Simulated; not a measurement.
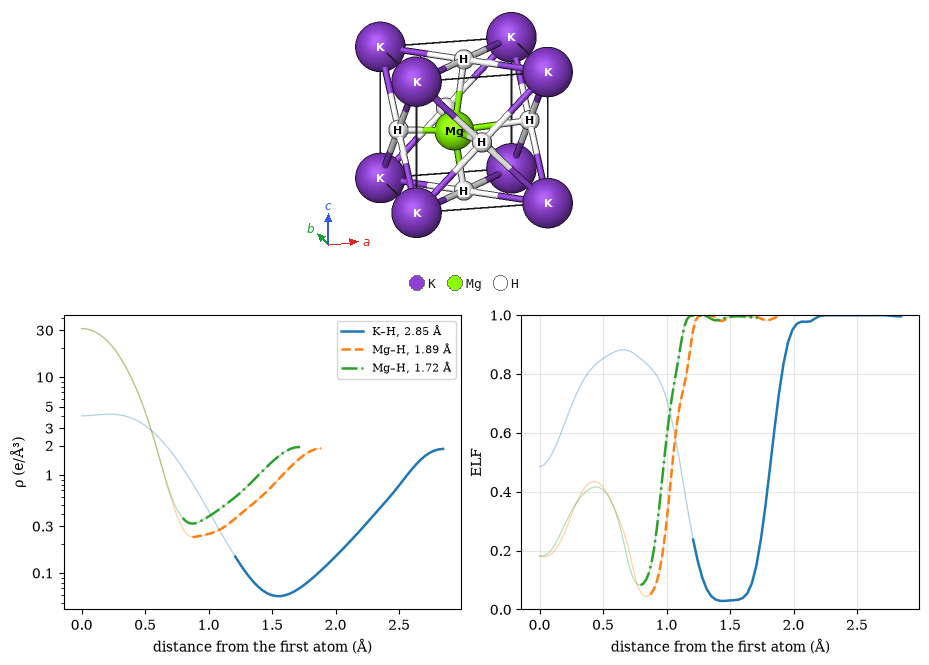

KMgH3. Valence charge density (pseudo) and ELF along straight lines between neighbouring atoms. Thin, pale parts lie inside the atomic spheres. The structure is drawn too.

Space group Pm; changed on purpose from its base cell (atom 2 (Mg) moved by (-0.300, -0.150) A along y and z); not relaxed (largest force 1.8 eV/Å).

These are results of DFT r2SCAN, scalar-relativistic, plane waves, PAW, not measurements.

Core electrons are frozen (PAW), and the valence fields are smoothed inside the atomic spheres.

Input

```
crystal:
  lattice:
    - [4.025, 0.0, 0.0]
    - [0.0, 4.025, 0.0]
    - [0.0, 0.0, 4.025]
  atoms:
    - { symbol: K, position: [0.0, 0.0, 0.0] }
    - { symbol: Mg, position: [0.5, 0.4254658385, 0.4627329193] }
    - { symbol: H, position: [0.0, 0.5, 0.5] }
    - { symbol: H, position: [0.5, 0.0, 0.5] }
    - { symbol: H, position: [0.5, 0.5, 0.0] }
basis:
  ecutwfc: 500
kpoints:
  mp_grid: { grid: [6, 6, 6] }
hamiltonian:
  xc: r2scan
scf:
  occupations: { method: gaussian, width: 0.05 }
output:
  forces: true
  stress: true
  eigenvalues: true
  write_density: true
  write_potential: true
  elf: true
  volumetric_format: npy
```

Launched as:

```sh
dft run input.yaml --threads 1 --pin off --max-ram 2560MiB --backend cpu --events-out ev --progress --plain --runs-dir out
```

Below, planes, directions and counts refer to the conventional cell (a = 4.03 Å, b = 4.03 Å, c = 4.03 Å, α = 90.00°, β = 90.00°, γ = 90.00°).

What can be read from the curves?

Answer. K–H (2.85 Å): ρ is about 0.07 e/Å³ halfway; the ELF climbs to about 1 towards the hydrogen; an ionic contact to a hydride ion.
Mg–H (1.89 Å): ρ at the midpoint is about 0.24 e/Å³; the ELF climbs to about 1 towards the hydrogen: a hydride-like H with a filled shell, bound largely ionically.
Mg–H (1.72 Å): ρ is about 0.32 e/Å³ halfway; the ELF climbs to about 1 towards the hydrogen; a hydride-like H with a filled shell, bound largely ionically.

Cost: the r2SCAN single point behind this (5 atoms in its input) took 24 s of wall time on one thread of Arm Neoverse V1, with a peak memory of 0.47 GiB. The host was shared, and the program was a development build.
